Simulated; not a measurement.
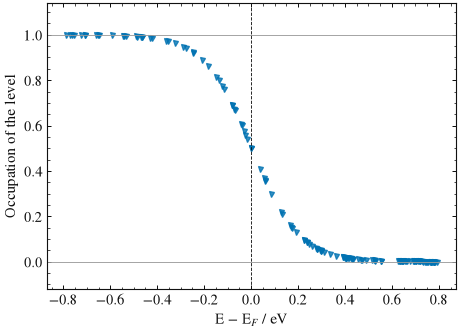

Occupations of the one-electron levels of the k mesh against their energy, from a run on ThH$_{2}$, space group I4/mmm (No. 139), 3 atoms in the cell, with the program.

Which smearing scheme was used (Fermi-Dirac, Gaussian, Methfessel-Paxton or cold), and about what width?

Fermi-Dirac smearing with a width of 0.1 eV. The occupations stay between 0 and 1 and have long exponential tails; the slope at the Fermi level is 1/(4 × width).

Timing: the run behind this (3 atoms in its input) took 2.1 s of wall time on one thread of Arm Neoverse V2. The host was shared, and the program was a development build.
